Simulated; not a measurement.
# ClH4NSSi: one molecule under many settings, part 2 of 2

Gaussian basis; the settings change from run to run.

## Step 7: r2SCAN/def2-mTZVPP

This run has atoms shaken by 0.03 Å.

in.yaml

```yaml
crystal:
  periodic: [false, false, false]
  atoms:
    - {symbol: N, position_ang: [-0.374355, 1.336003, 0.152126]}
    - {symbol: Si, position_ang: [0.379340, -0.108929, -0.207052]}
    - {symbol: S, position_ang: [0.030895, -1.323753, 1.481463]}
    - {symbol: Cl, position_ang: [-0.365465, -1.211549, -1.867059]}
    - {symbol: H, position_ang: [-0.160065, 2.194099, -0.379177]}
    - {symbol: H, position_ang: [-1.299060, 1.352610, 0.489084]}
    - {symbol: H, position_ang: [1.798165, 0.177570, -0.575598]}
    - {symbol: H, position_ang: [0.170530, -2.559462, 0.812765]}
basis:
  gaussian: {orbitals: def2-mTZVPP}
hamiltonian: {xc: {name: r2SCAN}}
```

Started as:

```bash
$ dft run in.yaml --threads 2 --pin off --events-out ev --progress --plain --max-ram 4352MiB
```

What it wrote:

```text
Functional definition: r2SCAN
  name "r2SCAN"
  cite "Furness, Kaplan, Ning, Perdew & Sun, J. Phys. Chem. Lett. 11, 8208 (2020) doi:10.1021/acs.jpclett.0c02405"
  cite "Furness, Kaplan, Ning, Perdew & Sun, J. Phys. Chem. Lett. 11, 9248 (2020) doi:10.1021/acs.jpclett.0c03077"
  parent r2scan
  parameter k0 = 0.174
  parameter k1 = 0.065
  parameter a1 = 4.9479
  exchange = r2scan_x(k0 = k0, k1 = k1, a1 = a1)
  correlation = r2scan_c
1140 factors; their error is unknown
mean field evaluation 1: about -32785.0749 eV, gradient 6.2e1 eV
mean field evaluation 2: about -32766.7540 eV, gradient 1.0e2 eV
mean field evaluation 4: about -32792.0909 eV, gradient 5.3e0 eV
mean field evaluation 8: about -32792.1277 eV, gradient 1.4e-1 eV
mean field evaluation 16: about -32792.1277 eV, gradient 1.8e-5 eV
mean field -32792.12773958 eV, -1205.0884671272 hartree, gradient 1.8e-5 eV, S^2 0.000000; 0 other end points of the search recorded, 0 dependent functions left out
reference -32792.12774883 eV, -1205.0884674670 hartree; 29, 29 occupied and 96, 96 virtual orbitals, 1140 factors
Total energy: -32792.12774883 eV, -1205.0884674670 hartree
```

It took 3.5 s on 2 threads of Arm Neoverse V2, shared host.

## Step 8: B2GP-PLYP/aug-pcseg-2

in.yaml

```yaml
crystal:
  periodic: [false, false, false]
  atoms:
    - {symbol: N, position_ang: [-0.390697, 1.346840, 0.136246]}
    - {symbol: Si, position_ang: [0.361134, -0.128210, -0.221276]}
    - {symbol: S, position_ang: [0.079436, -1.340654, 1.498915]}
    - {symbol: Cl, position_ang: [-0.382953, -1.161788, -1.852455]}
    - {symbol: H, position_ang: [-0.138632, 2.186312, -0.359607]}
    - {symbol: H, position_ang: [-1.333984, 1.380522, 0.487700]}
    - {symbol: H, position_ang: [1.769348, 0.156120, -0.562220]}
    - {symbol: H, position_ang: [0.128447, -2.496241, 0.816998]}
basis:
  gaussian: {orbitals: aug-pcseg-2}
hamiltonian: {xc: {name: B2GP-PLYP}}
output: {forces: true}
```

The command is unchanged.

What it wrote:

```text
Functional definition: B2GP-PLYP
  name "B2GP-PLYP"
  cite "Karton, Tarnopolsky, Lamère, Schatz & Martin, J. Phys. Chem. A 112, 12868 (2008) doi:10.1021/jp801805p"
  cite "Becke, Phys. Rev. A 38, 3098 (1988) doi:10.1103/PhysRevA.38.3098"
  cite "Lee, Yang & Parr, Phys. Rev. B 37, 785 (1988) doi:10.1103/PhysRevB.37.785"
  parameter a = 0.65
  parameter c = 0.36
  exchange = (1 - a)*b88_x + a*exact_x
  correlation = (1 - c)*lyp_c + c*(mp2_os + mp2_ss)
1796 factors; integrals over basis functions are off by at most 8.3e-4 eV
mean field evaluation 1: about -32768.7152 eV, gradient 4.7e1 eV
mean field evaluation 2: about -32768.8422 eV, gradient 4.7e1 eV
mean field evaluation 4: about -32772.9788 eV, gradient 3.4e0 eV
mean field evaluation 8: about -32773.0161 eV, gradient 1.7e-1 eV
mean field evaluation 16: about -32773.0163 eV, gradient 5.9e-5 eV
mean field -32773.01625333 eV, -1204.3861329616 hartree, gradient 5.0e-6 eV, S^2 0.000000; 0 other end points of the search recorded, 0 dependent functions left out
16 core orbitals not correlated: weight in the atoms' cores, before any rotation towards them, 1.000 or more for the frozen orbitals, at most 0.000 for the correlated occupied ones
reference -32773.01640150 eV, -1204.3861384066 hartree; 13, 13 occupied and 259, 259 virtual orbitals, 1796 factors
second order -21.86959771 eV of doubles, -0.00000000 eV of singles
the calculation of the forces begins
Total energy: -32780.88945667 eV, -1204.6754678478 hartree
Atom 0 at    -0.390697     1.346840     0.136246 Å, force    -0.099852     0.109399    -0.033231 eV/Å
Atom 1 at     0.361134    -0.128210    -0.221276 Å, force     0.248055     0.040830    -0.058997 eV/Å
Atom 2 at     0.079436    -1.340654     1.498915 Å, force     0.004974    -0.167010    -0.073607 eV/Å
Atom 3 at    -0.382953    -1.161788    -1.852455 Å, force    -0.013451    -0.004880    -0.022994 eV/Å
Atom 4 at    -0.138632     2.186312    -0.359607 Å, force    -0.048186    -0.090779     0.071910 eV/Å
Atom 5 at    -1.333984     1.380522     0.487700 Å, force     0.121004     0.022145    -0.041629 eV/Å
Atom 6 at     1.769348     0.156120    -0.562220 Å, force    -0.205728    -0.040209     0.054696 eV/Å
Atom 7 at     0.128447    -2.496241     0.816998 Å, force    -0.006817     0.130504     0.103853 eV/Å
Dipole moment:    -0.058534     0.297255    -0.000225 e Å
```

Wall time 40 s (2 threads of Arm Neoverse V2, shared host); peak memory 1.1 GiB.

Largest force 0.258 eV/Å, dipole 1.46 D.

## Step 9: BLYP/cc-pVTZ-DK

Options: atoms shaken by 0.15 Å, finite nuclei, D3(BJ) dispersion.

in.yaml

```yaml
crystal:
  periodic: [false, false, false]
  atoms:
    - {symbol: N, position_ang: [-0.345152, 1.452990, 0.280533]}
    - {symbol: Si, position_ang: [0.159205, -0.229941, -0.279232]}
    - {symbol: S, position_ang: [-0.052221, -1.278233, 1.587268]}
    - {symbol: Cl, position_ang: [-0.156059, -1.289607, -1.929121]}
    - {symbol: H, position_ang: [-0.184340, 2.345591, -0.584420]}
    - {symbol: H, position_ang: [-1.238001, 1.631856, 0.513558]}
    - {symbol: H, position_ang: [2.061911, -0.113902, -0.567803]}
    - {symbol: H, position_ang: [-0.007456, -2.351605, 0.755413]}
basis:
  gaussian: {orbitals: cc-pVTZ-DK, nuclear_model: gaussian}
hamiltonian: {xc: {name: BLYP}, dispersion: d3bj}
```

Launched as before.

What it wrote:

```text
Functional definition: BLYP
  name "BLYP"
  cite "Becke, Phys. Rev. A 38, 3098 (1988) doi:10.1103/PhysRevA.38.3098"
  cite "Lee, Yang & Parr, Phys. Rev. B 37, 785 (1988) doi:10.1103/PhysRevB.37.785"
  parameter beta = 0.0042
  parameter a = 0.04918
  parameter b = 0.132
  parameter c = 0.2533
  parameter d = 0.349
  exchange = b88_x(beta = beta)
  correlation = lyp_c(a = a, b = b, c = c, d = d)
1235 factors; their error is unknown
mean field evaluation 1: about -32867.8233 eV, gradient 7.4e1 eV
mean field evaluation 2: about -32811.8862 eV, gradient 1.4e2 eV
mean field evaluation 4: about -32878.1388 eV, gradient 1.3e1 eV
mean field evaluation 8: about -32878.5661 eV, gradient 1.6e-1 eV
mean field evaluation 16: about -32878.5088 eV, gradient 6.5e-4 eV
mean field -32878.50878824 eV, -1208.2629121140 hartree, gradient 3.1e-5 eV, S^2 0.000000; 0 other end points of the search recorded, 0 dependent functions left out
reference -32878.50914588 eV, -1208.2629252572 hartree; 29, 29 occupied and 159, 159 virtual orbitals, 1235 factors
Total energy: -32879.04051559 eV, -1208.2824527338 hartree
Relativity: scalar
```

Wall time 2.5 s (2 threads of Arm Neoverse V2, shared host).

## Step 10: wB97X-V/STO-3G

This run has unrestricted orbitals.

in.yaml

```yaml
crystal:
  periodic: [false, false, false]
  atoms:
    - {symbol: N, position_ang: [-0.390697, 1.346840, 0.136246]}
    - {symbol: Si, position_ang: [0.361134, -0.128210, -0.221276]}
    - {symbol: S, position_ang: [0.079436, -1.340654, 1.498915]}
    - {symbol: Cl, position_ang: [-0.382953, -1.161788, -1.852455]}
    - {symbol: H, position_ang: [-0.138632, 2.186312, -0.359607]}
    - {symbol: H, position_ang: [-1.333984, 1.380522, 0.487700]}
    - {symbol: H, position_ang: [1.769348, 0.156120, -0.562220]}
    - {symbol: H, position_ang: [0.128447, -2.496241, 0.816998]}
basis:
  gaussian: {orbitals: STO-3G}
magnetization: {spin_polarized: true, initial_magnetization: 0}
hamiltonian: {xc: {name: wB97X-V}}
output: {forces: true}
```

Same command.

What it wrote:

```text
Functional definition: wB97X-V
  name "wB97X-V"
  cite "Mardirossian & Head-Gordon, Phys. Chem. Chem. Phys. 16, 9904 (2014) doi:10.1039/C3CP54374A"
  cite "Becke, J. Chem. Phys. 107, 8554 (1997) doi:10.1063/1.475007"
  cite "Vydrov & Van Voorhis, J. Chem. Phys. 133, 244103 (2010) doi:10.1063/1.3521275"
  parameter omega = 0.3/bohr
  parameter cx = 0.167
  parameter cx1 = 0.603
  parameter cx2 = 1.194
  parameter css0 = 0.556
  parameter css1 = -0.257
  parameter cos0 = 1.219
  parameter cos1 = -1.850
  parameter b = 6.0
  parameter c = 0.01
  exchange = spin_sum(e_x_unif_sr(omega)*poly(b97_u_x, 1 - cx, cx1, cx2)) + cx*exact_x_sr(omega) + exact_x_lr(omega)
  correlation = spin_sum(e_c_pw_same_spin*poly(b97_u_same, css0, css1))
      + integral(e_c_pw_opposite_spin*poly(b97_u_opposite, cos0, cos1)) + vv10(b, c)
411 factors; integrals over basis functions are off by at most 4.7e-5 eV
171 factors; integrals over basis functions are off by at most 2.0e-6 eV
mean field evaluation 1: about -32418.9906 eV, gradient 1.7e1 eV
mean field evaluation 2: about -32421.0349 eV, gradient 8.0e0 eV
mean field evaluation 4: about -32421.4234 eV, gradient 2.3e-1 eV
mean field evaluation 8: about -32421.4073 eV, gradient 1.5e-3 eV
mean field -32421.40734769 eV, -1191.4647440086 hartree, gradient 4.5e-5 eV, S^2 0.000000; 0 other end points of the search recorded, 0 dependent functions left out
the calculation of the forces begins
reference -32421.40734662 eV, -1191.4647439691 hartree; 29, 29 occupied and 7, 7 virtual orbitals, 411 factors
Total energy: -32421.40734662 eV, -1191.4647439691 hartree
Atom 0 at    -0.390697     1.346840     0.136246 Å, force     0.800799    -0.816593     0.038013 eV/Å
Atom 1 at     0.361134    -0.128210    -0.221276 Å, force     1.348487     0.195961     1.181382 eV/Å
Atom 2 at     0.079436    -1.340654     1.498915 Å, force     0.005268     0.226380    -0.147047 eV/Å
Atom 3 at    -0.382953    -1.161788    -1.852455 Å, force    -0.436407    -0.463441    -0.890795 eV/Å
Atom 4 at    -0.138632     2.186312    -0.359607 Å, force     0.214802     1.104076    -0.629449 eV/Å
Atom 5 at    -1.333984     1.380522     0.487700 Å, force    -1.183548     0.098977     0.429558 eV/Å
Atom 6 at     1.769348     0.156120    -0.562220 Å, force    -0.782697    -0.133939     0.110909 eV/Å
Atom 7 at     0.128447    -2.496241     0.816998 Å, force     0.033298    -0.211422    -0.092571 eV/Å
Dipole moment:     0.083865     0.356123     0.194666 e Å
```

Run time: 4.3 s. Hardware: 2 threads of Arm Neoverse V2, shared host.

Largest force 1.803 eV/Å, dipole 1.99 D, ⟨S²⟩ 0.000.

## Step 11: The runs in one table

```csv
level,charge,multiplicity,geometry,functions,energy (eV),time
rPW86-PBE/cc-pVTZ,0,1,shaken,188,-32824.738,21 s
LC-wPBE/aug-cc-pVDZ,0,1,relaxed,140,-32784.426,6.5 s
wPBEh/cc-pVDZ,0,3,relaxed,88,-32776.608,6.5 s
HSE06/cc-pVTZ,0,1,scaled,188,-32782.229,20 s
r2SCANh/aug-cc-pVTZ,0,1,relaxed,288,-32793.002,13 s
r2SCAN/def2-mTZVPP,0,1,shaken,125,-32792.128,3.5 s
B2GP-PLYP/aug-pcseg-2,0,1,relaxed,288,-32780.889,40 s
BLYP/cc-pVTZ-DK,0,1,shaken,188,-32879.041,2.5 s
wB97X-V/STO-3G,0,1,relaxed,36,-32421.407,4.3 s
```

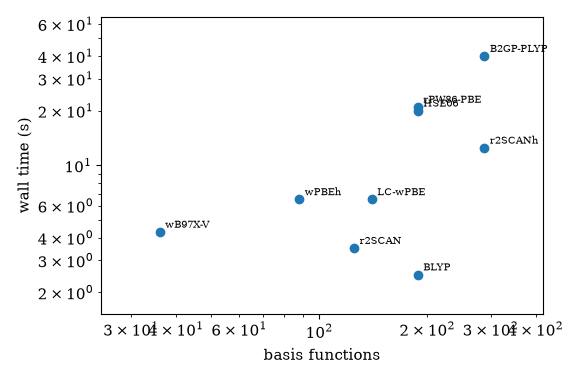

Wall time against the number of basis functions (shared host).

## Step 12: Summary of results

The summary covers parts 1 to 2.

| quantity | value |
| --- | --- |
| runs | 9 |
| quickest | BLYP/cc-pVTZ-DK, 2.5 s |
| slowest | B2GP-PLYP/aug-pcseg-2, 40 s |
| spread of total energies, same state and geometry | 371.6 eV |
| dipole, same state and geometry | 1.46 to 1.99 D |

What this shows: Run time spans a factor of 16, from BLYP/cc-pVTZ-DK to B2GP-PLYP/aug-pcseg-2. The jobs differ in tasks and options as well as level. Total energies at one charge and spin differ by 372 eV between levels, so only differences within one level mean anything. At the PBE0-D4/def2-TZVP geometry and in the same state, runs without warnings or point charges leave forces up to 1.80 eV/Å (wB97X-V/STO-3G), against 2.0 eV/Å where the atoms were moved. At that geometry and state the dipole changes by 37 % between the lowest and highest value.
